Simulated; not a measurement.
# Monolayer HfTe₃: bands and energy distribution curves

A single sheet of HfTe₃, cut from the crystal (space group P2₁/m), with relaxed atoms (a = 5.947 Å and b = 3.985 Å in the plane). On the left, the states along lines of the zone; on the right, cuts at fixed wave vector, each scaled to its own maximum. Taken from a PBEsol calculation by the program (a plane-wave cutoff of 420 eV and 6 × 10 × 1 k-points). Zero is the Fermi level.

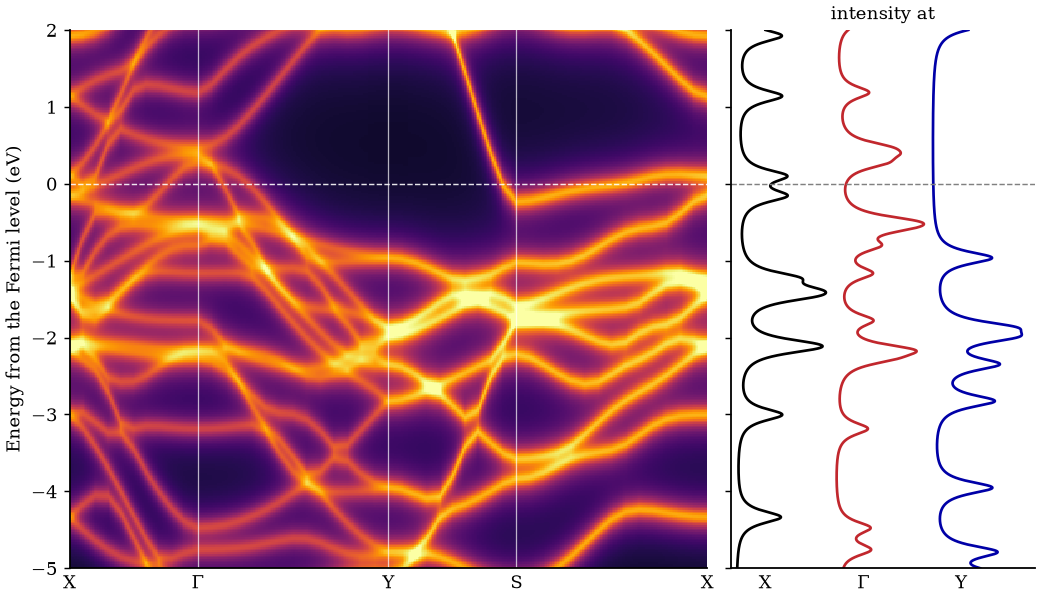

Bands cross the Fermi level on this path, so the sheet is a metal in this calculation. The curve at Y has its uppermost filled peaks at −0.96, −1.96 and −2.35 eV.

For this picture levels are drawn 200 meV wide (full width at half height), and joined by number between the computed points, so a crossing can look like a narrow gap; bright means much weight. The map holds no matrix elements and no lifetime beyond the drawn width, so a measured spectrum would differ in brightness. Photoemission itself sees only the part below zero. The run has no spin–orbit coupling, which matters for Hf and Te.

Run time: 23 s on 8 threads of Arm Neoverse V2, shared host (SCF, states at listed k-points and DOS, PBEsol, HfTe3, 8 atoms, k-mesh 6×10×1, cutoff 420 eV).
